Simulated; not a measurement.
# AlBH (doublet): trial inputs and their diagnosis at angle B1–Al2–H3 = 125.0°

2 inputs are run for AlBH (doublet) as typed; the log has to tell whether the result can be used and what must change.

The runs use an electronic-structure code, Gaussian basis; the settings change from run to run.

## (1) What is computed

The geometry derives from a PBE0/def2-TZVP stationary point (not a proven minimum). One angle is set to the value named; bond lengths are kept.

3 atoms, charge 0, spin multiplicity 2.

Atoms are counted from 1 here; the program's logs count them from 0.

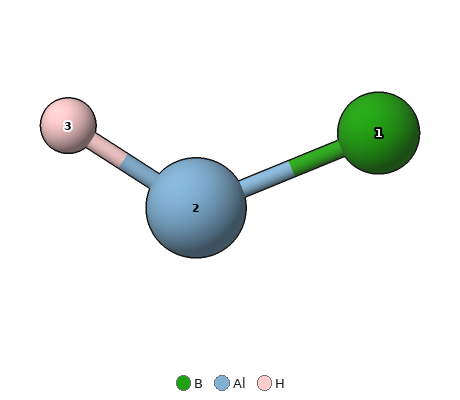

The structure; boron green, aluminium light blue, hydrogen pink; atoms are numbered from 1 in the order of the file.

## (2) Input 1

Contents of in.yaml:

```yaml
crystal:
  periodic: [false, false, false]
  atoms:
    - {symbol: B, position_ang: [0.000000, -0.138799, 1.515922]}
    - {symbol: Al, position_ang: [0.000000, 0.096806, -0.547327]}
    - {symbol: H, position_ang: [0.000000, -1.102664, -1.608146]}
basis:
  gaussian: {orbitals: 6-31G}
magnetization: {spin_polarized: false, initial_magnetization: 1}
hamiltonian: {xc: r2scan}
correlation: {method: fic_mrcisd_q, electrons: all, active_space: {window: {electrons: 3, orbitals: 3}}}
```

The run is started by

```sh
> dft run in.yaml --threads 1 --pin off --events-out ev --progress --plain --max-ram 2393MiB
```

Log:

```text
Error: invalid value for `correlation.active_space`: it starts from restricted Hartree–Fock orbitals; set hamiltonian.xc: hf without magnetization.spin_polarized
```

Wall time 0.03 s (1 thread of Arm Neoverse V2, shared host).

**Diagnosis.** The run was refused. An active space is asked on a functional's orbitals. Fix: start from Hartree-Fock.

## (3) Input 2

Contents of in.yaml:

```yaml
crystal:
  periodic: [false, false, false]
  atoms:
    - {symbol: B, position_ang: [0.000000, -0.138799, 1.515922]}
    - {symbol: Al, position_ang: [0.000000, 0.096806, -0.547327]}
    - {symbol: H, position_ang: [0.000000, -1.102664, -1.608146]}
basis:
  gaussian: {orbitals: 6-31G}
magnetization: {spin_polarized: false, initial_magnetization: 9}
hamiltonian: {xc: {name: PBE0}, pseudopotentials: {relativity: none}}
correlation: {method: ccsdt_q_b, electrons: all}
```

Same command.

Log:

```text
Functional definition: PBE0
  name "PBE0"
  cite "Adamo & Barone, J. Chem. Phys. 110, 6158 (1999) doi:10.1063/1.478522"
  cite "Perdew, Burke & Ernzerhof, Phys. Rev. Lett. 77, 3865 (1996) doi:10.1103/PhysRevLett.77.3865"
  parent pbe
  parameter a = 0.25
  parameter kappa = 0.804
  parameter beta = 0.06672455060314922
  exchange = (1 - a)*pbe_x(kappa = kappa, mu = beta*pi^2/3) + a*exact_x
  correlation = pbe_c(beta = beta)
511 factors; integrals over basis functions are off by at most 1.5e-7 eV
mean field evaluation 1: about -7180.2185 eV, gradient 2.0e1 eV
mean field evaluation 2: about -7180.4977 eV, gradient 1.9e1 eV
mean field evaluation 4: about -7184.6122 eV, gradient 9.9e0 eV
mean field evaluation 8: about -7186.2079 eV, gradient 2.2e0 eV
mean field evaluation 16: about -7186.4160 eV, gradient 3.4e-5 eV
mean field evaluation 32: about -7186.4157 eV, gradient 1.5e-2 eV
mean field evaluation 64: about -7175.8018 eV, gradient 1.1e1 eV
a density is far from that of the atoms, so the factors are made again for it
537 factors; integrals over basis functions are off by at most 6.1e-8 eV
mean field evaluation 96: about -7186.3911 eV, gradient 5.6e-1 eV
mean field evaluation 128: about -7177.3532 eV, gradient 1.1e1 eV
mean field -7186.41596327 eV, -264.0959155224 hartree, gradient 3.6e-7 eV, S^2 24.750000; 7 other end points of the search recorded, 0 dependent functions left out
mean field evaluation 160: about -7176.1266 eV, gradient 9.6e-2 eV
mean field evaluation 192: about -7176.1236 eV, gradient 2.4e-1 eV
reference -7176.04475135 eV, -263.7147805143 hartree; 14, 5 occupied and 10, 19 virtual orbitals, 537 factors
second order -0.31844008 eV of doubles, -0.05714243 eV of singles
cycle   1  -0.45842550 eV  change   -8.3e-2 eV  update   2.7e-2
cycle   2  -0.50063895 eV  change   -4.2e-2 eV  update   1.2e-2
cycle   3  -0.50182023 eV  change   -1.2e-3 eV  update   3.8e-3
cycle   4  -0.50242598 eV  change   -6.1e-4 eV  update   1.8e-3
cycle   5  -0.50268381 eV  change   -2.6e-4 eV  update   1.2e-3
cycle   6  -0.50339508 eV  change   -7.1e-4 eV  update   7.8e-4
cycle   7  -0.50368063 eV  change   -2.9e-4 eV  update   4.5e-4
cycle   8  -0.50373415 eV  change   -5.4e-5 eV  update   3.0e-4
cycle   9  -0.50382962 eV  change   -9.5e-5 eV  update   1.9e-4
cycle  10  -0.50382586 eV  change    3.8e-6 eV  update   1.1e-4
cycle  11  -0.50382788 eV  change   -2.0e-6 eV  update   7.3e-5
cycle  12  -0.50382094 eV  change    6.9e-6 eV  update   4.6e-5
cycle  13  -0.50382770 eV  change   -6.8e-6 eV  update   2.8e-5
cycle  14  -0.50383002 eV  change   -2.3e-6 eV  update   1.6e-5
cycle  15  -0.50382983 eV  change    1.8e-7 eV  update   9.7e-6
cycle  16  -0.50382925 eV  change    5.9e-7 eV  update   6.5e-6
cycle  17  -0.50382960 eV  change   -3.6e-7 eV  update   4.2e-6
cycle  18  -0.50383050 eV  change   -8.9e-7 eV  update   2.5e-6
cycle  19  -0.50383090 eV  change   -4.0e-7 eV  update   1.5e-6
perturbative correction -0.00010211 eV, -0.0000037523 hartree
Total energy: -7176.54868436 eV, -263.7332997107 hartree
```

It took 15 s on 1 thread of Arm Neoverse V2, shared host; peak memory 0.34 GiB.

Diagnosis: The run converged, which proves nothing about the input. Far too many unpaired electrons are asked for. Its energy belongs to the state of multiplicity 10, not to the doublet that was meant. Cure: set initial_magnetization to that of the wanted state.

## (4) Summary

```csv
input,level,ended,cause,time
1,"MRCISD+Q(3,3)/6-31G",refused,an active space is asked on a functional's orbitals,0.03 s
2,CCSDT(Q)/B/6-31G,converged,far too many unpaired electrons are asked for,15 s
```

1 refused, 1 converged. The input that converges on a wrong geometry or spin is the dangerous one: no error points at it, so geometry and ⟨S²⟩ have to be checked.
